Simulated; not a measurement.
**Run report: LiHf₄O₈ (charge +1), single-point calculation**

System: LiHf₄O₈ (defect cell, 13 atoms in the cell, total charge +1).
Method: DFT PBE, scalar-relativistic, plane waves, PAW, PAW set soft_1, no spin polarisation.

The structure derives from an entry of the Crystallography Open Database. Figures and captions count atoms from 1; the log counts them from 0 in places.

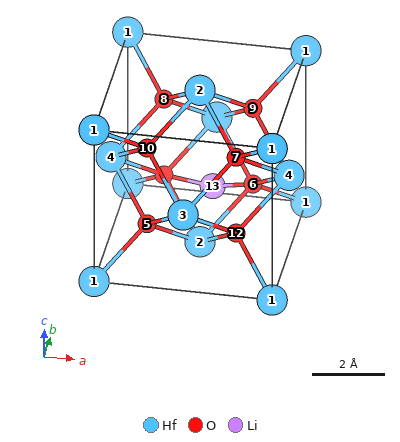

The structure as given in the input (ball-and-stick view of the cell of the calculation, seen at an oblique angle; atoms are numbered from 1 in the order of the input).

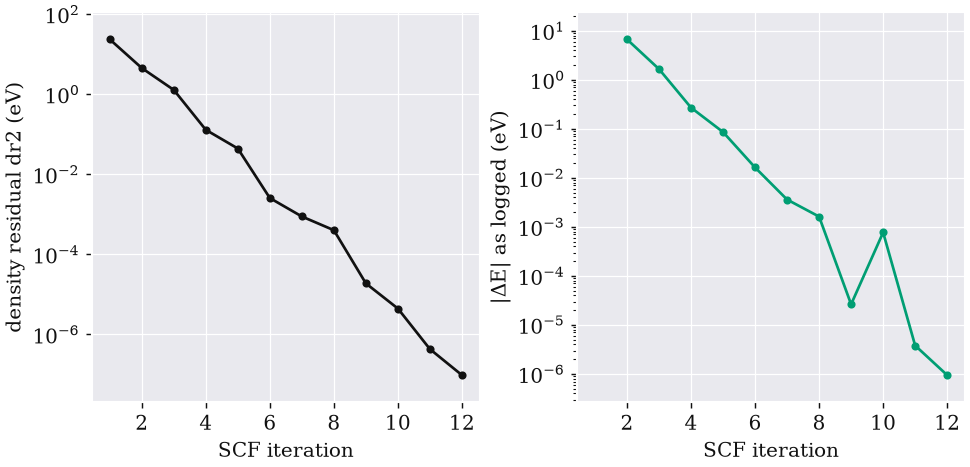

Convergence of the self-consistent field: density residual dr2 and size of the energy change against the SCF iteration. The residual falls at every step.

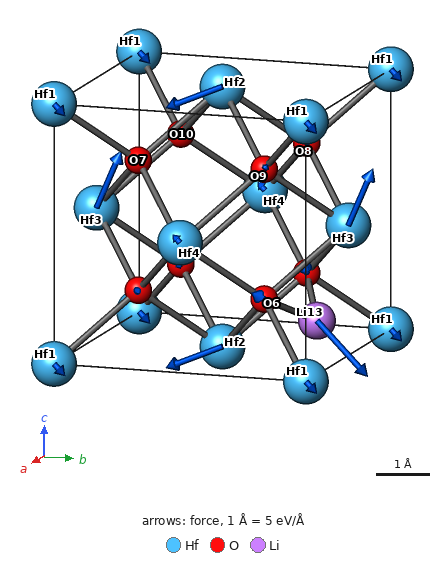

Forces on the atoms as blue arrows (ball-and-stick view of the cell of the calculation, seen slightly off an axis; atoms are numbered from 1 in the order of the input); the smallest are left out. The largest act on Li13 (7.34 eV/Å); Hf2, Hf3 (6.31 eV/Å). The geometry is not a stationary point of this energy.

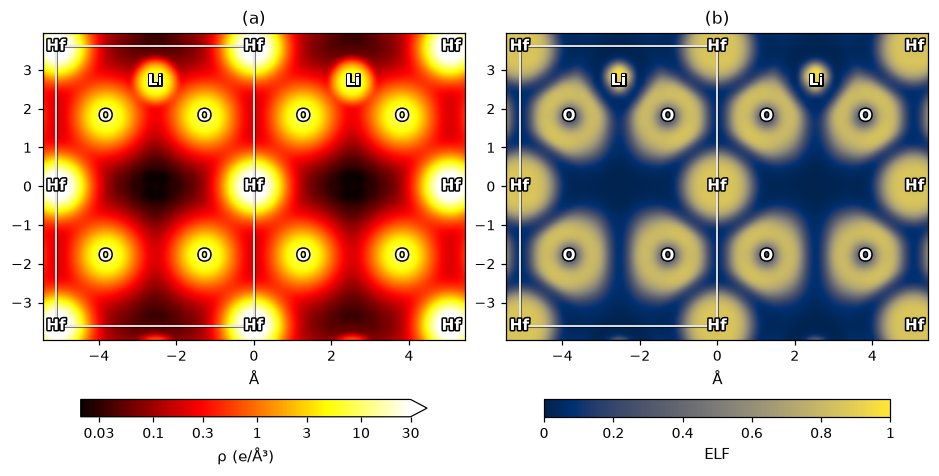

(a) valence electron density; (b) electron localisation function on the (011) plane of the calculation cell. Li–O (1.56 Å): ρ is about 0.97 e/Å³ halfway; the ELF is about 0.65 at the midpoint. Hf–O (2.21 Å): the density is about 0.53 e/Å³ at the midpoint; the ELF peaks at about 0.85 in the valence shell of O, 0.6 Å from its nucleus, and drops to about 0.15 between the two atoms. Away from the nuclei the density in this plane falls to 0.02 e/Å³ at its lowest. The strong features right at Hf and Li lie inside the PAW spheres (semicore, d or f shells) and say nothing about bonding. In a PAW calculation such maps are meaningful between the atoms, not at the nuclei.

These pictures come from the run below.

**The input**
```yaml
crystal:
  lattice:
    - [5.0981362876, 0.0, 0.0]
    - [0.0, -5.0981362876, 0.0]
    - [0.0, 0.0, -5.0981362876]
  atoms:
    - { symbol: Hf, position: [0.0, 1.0, 1.0] }
    - { symbol: Hf, position: [0.5, 0.5, 1.0] }
    - { symbol: Hf, position: [0.5, 1.0, 0.5] }
    - { symbol: Hf, position: [0.0, 0.5, 0.5] }
    - { symbol: O, position: [0.25, 0.25, 0.25] }
    - { symbol: O, position: [0.75, 0.75, 0.25] }
    - { symbol: O, position: [0.75, 0.25, 0.75] }
    - { symbol: O, position: [0.25, 0.75, 0.75] }
    - { symbol: O, position: [0.75, 0.75, 0.75] }
    - { symbol: O, position: [0.25, 0.25, 0.75] }
    - { symbol: O, position: [0.25, 0.75, 0.25] }
    - { symbol: O, position: [0.75, 0.25, 0.25] }
    - { symbol: Li, position: [1.5000166938, 0.8749833062, 1.1249833062] }
total_charge: 1
basis:
  ecutwfc: 420
kpoints:
  mp_grid: { grid: [4, 4, 4] }
hamiltonian:
  xc: pbe
  pseudopotentials: { kind: paw, paw: { folder: soft_1 } }
scf:
  occupations: { method: gaussian, width: 0.05 }
output:
  forces: true
  stress: true
  eigenvalues: true
  write_density: true
  write_potential: true
  elf: true
  volumetric_format: npy
```

Run as:
```bash
dft run input.yaml --threads 4 --pin off --max-ram 8192MiB --backend cpu --events-out ev --progress --plain --runs-dir out
```

**What the program printed**
```
Warning: at least one further symmetry operation maps every atom of the structure, as the run holds it, onto an atom to within 3.08e-5 (fractional), and is not used: no operation is sought that the atoms, as the run holds them, miss by more than 2.00e-5, twice crystal.symmetry.tolerance (1.0e-5). The run uses 1 unitary operations. The run imposes no operation that its atoms and lattice do not hold. Figures that only the operations left out would make equal are not made equal, and some can differ by far more than the structure misses those operations by: interpolated phonon frequencies and what the tetrahedron methods give by atom among them (crystal.symmetry.tolerance lists what is known). If the more symmetric structure is meant (of a frozen-density pass: in the run whose state it reads), write the positions to more decimals or symmetrise them. If the atoms are displaced on purpose, the operation is rightly left out
Engine: dft, x86_64-unknown-linux-gnu
Pseudopotentials: kind: paw
Pseudopotential: Hf, paw, valence charge 26, recommended cutoff 420 eV (normal), [file]
Pseudopotential: O, paw, valence charge 6, recommended cutoff 420 eV (normal), [file]
Pseudopotential: Li, paw, valence charge 3, recommended cutoff 420 eV (normal), [file]
Functional definition: PBE
  parameter kappa = 0.804
  parameter beta = 0.06672455060314922
  exchange = pbe_x(kappa = kappa, mu = beta*pi^2/3)
  correlation = pbe_c(beta = beta)
Crystal: 13 atoms, lattice volume = 132.506 Å³
Basis set: ecut = 420 eV, 2553 PW (Γ), exchange–correlation on 72×72×72 points (8 copies of the dense FFT grid, shifted against one another)
Bands: 93, of which v1, the nominal top of the filled ones, is band 77 counted from 1 (76 counted from 0)
Symmetry: 1 space group operations
Space group: P1 (ITA 1), of the structure as read, at distance tolerance 5.1e-5 Å
k-points: 36 of 64 (time reversal used)
Non-local potential: Hf, projectors of the file, l = 0: 3, l = 1: 2, l = 2: 2, l = 3: 3
Non-local potential: O, projectors of the file, l = 0: 2, l = 1: 2, l = 2: 1
Non-local potential: Li, projectors of the file, l = 0: 3, l = 1: 2, l = 2: 1
PAW form: soft (Blöchl's): semilocal exchange-correlation on the pseudo side does not see the compensation charge
PAW one-centre angular grid: Hf, 590 points (default); XC on 64 Gauss nodes
PAW one-centre angular grid: O, 110 points (default); XC on 64 Gauss nodes
PAW one-centre angular grid: Li, 110 points (default); XC on 96 Gauss nodes
Initial density: superposition of atomic densities (chi_scale 0.1, normalization cell, long waves kept (reshape's long-wave potential 0.01 eV rms))
Initial wavefunctions: pseudopotential atomic-orbital guess
Functional: x = pbe(κ = 0.804, μ = 0.2195149727645171), c = pbe(β = 0.06672455060314922)
SCF iter   1: F=—  HF=-67675.362504 eV  |F-HF|=—  |Δ(HF+E_count)|=         —  Δρ=1.34e-1  dr2=2.35e1  ethr=3.10e-3  ⟨swp⟩=6.0  Hψ=11090  notcnv=0  defer=69
preconditioner: auto → Resta (q_TF=auto, 2.798 Å⁻¹)  ε∞=4.8  [insulator: Δε(μ)=0.951 eV  Ē_g=19.828 eV  σ=0.050 eV  W_gap=1.00  n_scr=56 (ndim 8)  ℏωp=38.7 eV  f_vac=0.001  D(μ)=0.00/eV (n_scr^D=0)  ε∞_Penn≈4.8]
SCF iter   2: F=—  HF=-67668.647838 eV  |F-HF|=—  |Δ(HF+E_count)|=    6.71e0  Δρ=5.89e-2  dr2=4.51e0  ethr=3.10e-3  ⟨swp⟩=3.0  Hψ=7194  notcnv=0  defer=291
SCF iter   3: F=—  HF=-67666.987072 eV  |F-HF|=—  |Δ(HF+E_count)|=    1.66e0  Δρ=3.01e-2  dr2=1.28e0  ethr=2.93e-3  ⟨swp⟩=2.0  Hψ=5805  notcnv=0  defer=291
SCF iter   4: F=—  HF=-67666.715936 eV  |F-HF|=—  |Δ(HF+E_count)|=   2.71e-1  Δρ=1.14e-2  dr2=1.29e-1  ethr=8.33e-4  ⟨swp⟩=3.0  Hψ=6647  notcnv=0  defer=291
SCF iter   5: F=—  HF=-67666.802049 eV  |F-HF|=—  |Δ(HF+E_count)|=   8.61e-2  Δρ=5.92e-3  dr2=4.40e-2  ethr=8.38e-5  ⟨swp⟩=2.0  Hψ=6034  notcnv=0  defer=291
SCF iter   6: F=—  HF=-67666.785713 eV  |F-HF|=—  |Δ(HF+E_count)|=   1.63e-2  Δρ=1.39e-3  dr2=2.55e-3  ethr=2.86e-5  ⟨swp⟩=2.0  Hψ=6341  notcnv=0  defer=291
SCF iter   7: F=—  HF=-67666.789318 eV  |F-HF|=—  |Δ(HF+E_count)|=   3.61e-3  Δρ=7.63e-4  dr2=8.82e-4  ethr=1.65e-6  ⟨swp⟩=2.0  Hψ=5828  notcnv=0  defer=291
SCF iter   8: F=—  HF=-67666.790939 eV  |F-HF|=—  |Δ(HF+E_count)|=   1.62e-3  Δρ=6.32e-4  dr2=4.01e-4  ethr=5.72e-7  ⟨swp⟩=2.0  Hψ=5832  notcnv=0  defer=291
SCF iter   9: F=—  HF=-67666.790912 eV  |F-HF|=—  |Δ(HF+E_count)|=   2.63e-5  Δρ=1.29e-4  dr2=1.88e-5  ethr=2.60e-7  ⟨swp⟩=2.0  Hψ=5760  notcnv=0  defer=291
SCF iter  10: F=—  HF=-67666.790142 eV  |F-HF|=—  |Δ(HF+E_count)|=   7.70e-4  Δρ=6.28e-5  dr2=4.42e-6  ethr=1.22e-8  ⟨swp⟩=2.0  Hψ=5888  notcnv=0  defer=291
SCF iter  11: F=—  HF=-67666.790146 eV  |F-HF|=—  |Δ(HF+E_count)|=   3.79e-6  Δρ=2.16e-5  dr2=4.29e-7  ethr=2.87e-9  ⟨swp⟩=2.1  Hψ=5771  notcnv=0  defer=291
SCF iter  12: F=-67666.790147 eV  HF=-67666.790147 eV  |F-HF|=2.74e-8  |Δ(HF+E_count)|=   9.44e-7  Δρ=9.21e-6  dr2=9.61e-8  ethr=6.49e-11  ⟨swp⟩=18.6  Hψ=34106  notcnv=0
SCF 1 converged in 12 iterations: F = -67666.790147 eV  dr2 = 9.61e-8
  Residual-converged pass: ⟨swp⟩=1.0  Hψ=3492  notcnv=0  max |occ|·‖R‖ = 7.1e-9 eV (tolerance 1.0e-8 eV)  dr2=9.61e-8  dr2_onsite=1.88e-8  max |Δocc| = 0.0e0
  greatest PAW one-centre occupation: 1.001 electrons in one spin orbital (limit 2), on the Li atom at site 12 (counted from 0), in its partial waves of l = 0
SCF converged after 12 iterations
Free energy (F): -67666.790147 eV
Harris-Foulkes:  -67666.790147 eV  (|F-HF|=2.74e-8)
Internal energy: -67666.790147 eV  (E = F + TS)
E sigma→0 (E₀):  -67666.790147 eV
Fermi energy:    16.393848 eV
--- Per-component energies (eV) ---
  E_band       = -23.049349
  E_kinetic    = 2978.670172
  E_local      = -27935.237410  (includes V_loc(G=0)·N_el)
  E_nonlocal   = 654.220281
  E_hartree    = 13319.286796
  E_xc         = -1641.038106
  E_vxc        = -1753.524877  (∫ρ·V_xc dr)
  E_paw        = -32120.532512  (= ΣΔE_a)
  E_vpaw       = -605.763131  (= ΣTr[D̂ρ^β])
  E_aug_tail   = 0.007489  (compensation charges beyond the density's cutoff)
  E_ewald      = -22922.166856
  E_smearing   = -0.000000  (= −TS)
  E_closure    = 0.000000  (closes the sum)
  E_deformation_potential = 24.421069  (in the stress; not in F)
  Σ components = -67666.790147   (vs F -67666.790147, Δ=0.00e0)
--- Forces (eV/Å), atoms counted from 1 ---
  atom   1  Hf     0.00053274    -1.14976663     1.14951554
  atom   2  Hf    -0.00036319     5.79358152     2.50851331
  atom   3  Hf    -0.00036284    -2.50805702    -5.79081280
  atom   4  Hf     0.00013141     0.76305337    -0.76291569
  atom   5  O      0.39482131     0.42466389     0.25978895
  atom   6  O      1.41107759     0.84899913    -0.84926785
  atom   7  O     -0.18424329     0.13133705    -0.13140183
  atom   8  O      0.39491924    -0.25979214    -0.42485983
  atom   9  O     -0.39497655    -0.25985270    -0.42496717
  atom  10  O      0.18425464     0.13133182    -0.13139660
  atom  11  O     -1.40910186     0.84785105    -0.84811949
  atom  12  O     -0.39487862     0.42477122     0.25984950
  atom  13  Li    -0.00181070    -5.18817366     5.18612689
  max |Σ_I F_I| component: 5.31e-5 eV/Å
--- Stress (GPa, compression-positive) ---
       15.418075       0.001004      -0.001006
        0.001004      19.883658       4.738379
       -0.001006       4.738379      19.879753
  P = ⅓ Tr σ = 18.3938 GPa (183.938 kbar)
--- Band table (eV; the first three rows and the last of 36) ---
  k-point 0: bands = ["-46.2507", "-46.2387", "-46.0554", "-46.0187", "-31.0560", "-15.2233", "-15.2120", "-15.0823", "-14.9369", "-14.8197", "-14.7978", "-14.7253", "-14.7021", "-14.7012", "-14.6159", "-14.5786", "-14.5697", "-3.7757", "-2.6666", "-2.2823", "-2.0042", "-1.6585", "-1.5972", "-1.5843", "-0.9425", "3.8671", "3.8686", "3.8863", "3.8864", "3.8871", "3.8875", "3.9245", "3.9262", "3.9365", "3.9533", "3.9697", "3.9725", "3.9729", "3.9886", "4.0835", "4.0838", "4.0921", "4.0953", "4.0955", "4.0965", "4.1043", "4.1255", "4.1326", "4.1390", "4.1436", "4.1546", "4.1547", "4.2767", "8.4256", "8.5171", "8.6346", "9.4224", "9.5059", "9.5260", "11.2392", "11.3084", "11.4384", "11.4940", "11.5132", "11.5748", "12.7304", "13.2164", "13.2994", "13.3095", "13.3234", "13.4288", "14.3103", "14.3144", "14.3439", "14.7987", "14.9394", "14.9613", "17.8264", "18.3840", "18.7566", "18.8515", "18.8861", "20.0784", "20.3093", "20.4930", "20.7025", "21.3412", "21.3567", "21.4440", "22.6796", "22.8914", "22.9167", "22.9186"]
  k-point 1: bands = ["-46.2491", "-46.2403", "-46.0552", "-46.0190", "-31.0563", "-15.2210", "-15.1602", "-15.0373", "-14.9309", "-14.8337", "-14.8242", "-14.7235", "-14.7087", "-14.6926", "-14.6315", "-14.6200", "-14.5973", "-3.5304", "-2.6266", "-2.3138", "-1.9079", "-1.8965", "-1.6421", "-1.6030", "-1.1010", "3.8651", "3.8725", "3.8848", "3.8878", "3.8879", "3.8894", "3.9240", "3.9320", "3.9324", "3.9528", "3.9695", "3.9703", "3.9714", "3.9837", "4.0827", "4.0875", "4.0921", "4.0949", "4.0958", "4.0964", "4.1116", "4.1234", "4.1272", "4.1341", "4.1422", "4.1491", "4.1528", "4.2304", "8.7769", "8.9092", "9.1493", "9.6057", "9.6937", "10.1022", "10.8509", "10.9204", "10.9424", "11.0632", "11.6477", "11.6807", "12.7922", "12.8260", "13.0335", "13.2375", "13.3570", "13.6457", "13.7116", "13.8820", "14.3537", "14.3606", "14.7567", "14.8667", "18.1310", "18.7441", "19.0217", "19.1823", "19.2501", "20.0056", "20.1716", "20.3836", "21.3098", "21.4803", "21.6048", "22.3000", "22.3896", "22.4678", "22.9709", "22.9993"]
  k-point 2: bands = ["-46.2462", "-46.2430", "-46.0551", "-46.0193", "-31.0566", "-15.2065", "-15.1138", "-14.9420", "-14.9110", "-14.9076", "-14.8695", "-14.7161", "-14.6973", "-14.6807", "-14.6568", "-14.6548", "-14.6407", "-3.0756", "-2.6422", "-2.5856", "-2.0577", "-1.7381", "-1.6730", "-1.6357", "-1.3189", "3.8642", "3.8752", "3.8835", "3.8882", "3.8899", "3.8910", "3.9253", "3.9264", "3.9453", "3.9466", "3.9667", "3.9700", "3.9737", "3.9746", "4.0818", "4.0921", "4.0922", "4.0943", "4.0964", "4.0965", "4.1204", "4.1210", "4.1291", "4.1294", "4.1409", "4.1453", "4.1510", "4.1783", "9.3729", "9.5009", "9.8573", "9.9824", "10.0486", "10.1686", "10.4491", "10.4761", "10.7952", "10.9856", "11.3678", "11.9713", "12.1688", "12.2865", "12.5114", "12.5546", "13.0278", "13.4192", "13.9585", "13.9783", "14.3751", "14.3772", "14.6651", "14.7751", "18.3584", "19.1044", "19.3792", "19.5791", "19.6357", "19.8287", "20.0490", "20.0850", "21.7049", "21.7101", "21.8137", "21.9379", "22.8355", "23.0277", "23.1108", "23.1123"]
  k-point 35: bands = ["-46.2459", "-46.2430", "-46.0551", "-46.0193", "-31.0576", "-15.2583", "-15.0752", "-15.0581", "-15.0178", "-15.0034", "-14.7234", "-14.7233", "-14.6673", "-14.6619", "-14.6314", "-14.5830", "-14.5647", "-3.0317", "-2.8244", "-2.5252", "-2.4860", "-1.5365", "-1.5241", "-1.5088", "-1.4961", "3.8575", "3.8714", "3.8831", "3.8834", "3.8928", "3.9013", "3.9255", "3.9314", "3.9406", "3.9523", "3.9642", "3.9671", "3.9784", "3.9844", "4.0848", "4.0869", "4.0877", "4.0952", "4.0963", "4.1005", "4.1049", "4.1319", "4.1333", "4.1373", "4.1440", "4.1539", "4.1557", "4.1685", "10.0459", "10.3184", "10.4611", "10.4889", "10.6094", "10.6319", "10.7043", "10.7554", "11.5142", "11.5581", "11.7456", "11.8447", "12.2644", "12.3177", "12.3490", "12.3590", "12.9208", "12.9551", "13.0333", "13.0951", "13.1180", "13.1544", "13.1897", "13.2049", "18.2961", "19.2565", "19.3094", "19.5066", "19.5854", "19.6386", "19.6903", "19.6945", "21.6237", "21.6797", "21.7282", "21.8863", "22.9105", "23.9321", "23.9826", "24.0752"]
```

**Key numbers**

| quantity | value |
| --- | --- |
| outcome | converged |
| electrons treated | 154 |
| free energy | −67666.7901 eV |
| Fermi energy | 16.394 eV |
| gap on the k-point mesh | 2.87 eV |
| pressure | 18.39 GPa |
| largest force (length of the vector) | 7.336 eV/Å |
| hardware | 4 threads of AMD EPYC (Zen 3), 32 GiB of memory available, shared host |
| wall time | 16 s (CPU time 61 s) |
| peak memory | 0.79 GiB |

Spin–orbit coupling is left out, which matters for Hf.
